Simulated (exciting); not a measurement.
# X-ray absorption near the F K edge of MgF₂, electron and core hole interacting

MgF₂, orthorhombic, space group Pnnm (No. 58); a = 4.644 Å, b = 4.735 Å and c = 3.092 Å. The absorbing F atom has three Mg at 2.02 Å as nearest neighbours. The all-electron program exciting solved the Bethe–Salpeter equation for the F K edge on LDA bands, with 25 empty bands on 3 × 3 × 5 k-points and a Lorentzian half width of 0.45 eV. One curve leaves out the interaction between the excited electron and the core hole.

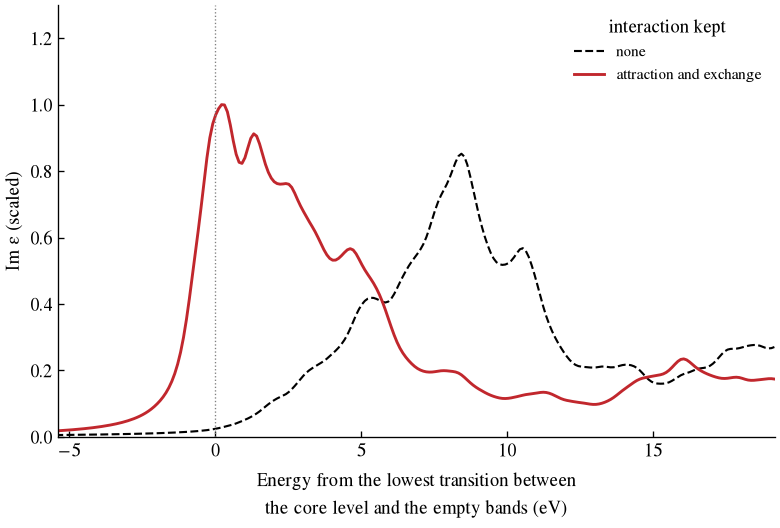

In the range drawn the curve without any interaction is highest at 8.4 eV, the one with the full interaction at 0.3 eV. Of the absorption drawn, the part below 3 eV rises from 5 to 48 %: the attraction between the electron and the hole moves weight down. The first bright line lies 0.8 eV below the plot's zero: there the electron is bound to the core hole, though the broadening merges the line with its neighbours. On 45 k-points such energies aren't converged. With 45 k-points the small features at higher energy aren't all real. The computed onset is no measured edge energy, so only energy differences are shown. MgF₂ normally takes another structure (P4₂/mnm).

Wall times in the study that this comes from, which may hold more runs than are used here (exciting, LDA, LAPW, MgF2, 6 atoms), on shared hosts:

| run | k-mesh | empty bands | hardware | runs | wall time |
| --- | --- | --- | --- | --- | --- |
| SCF | 4×3×5 | – | 2 MPI ranks of Arm Neoverse V1 | 2 | 1.9 to 2.3 min each |
| core-level BSE | 3×3×5 | 25 | 2 MPI ranks of Arm Neoverse V1 | 1 | 20 min |
| independent-particle core spectrum, from stored matrix elements | 3×3×5 | 25 | 2 threads of Arm Neoverse V1 | 1 | 1.5 s |

Each time is that of one step. Some steps read the files of earlier runs, which need not all be listed here.
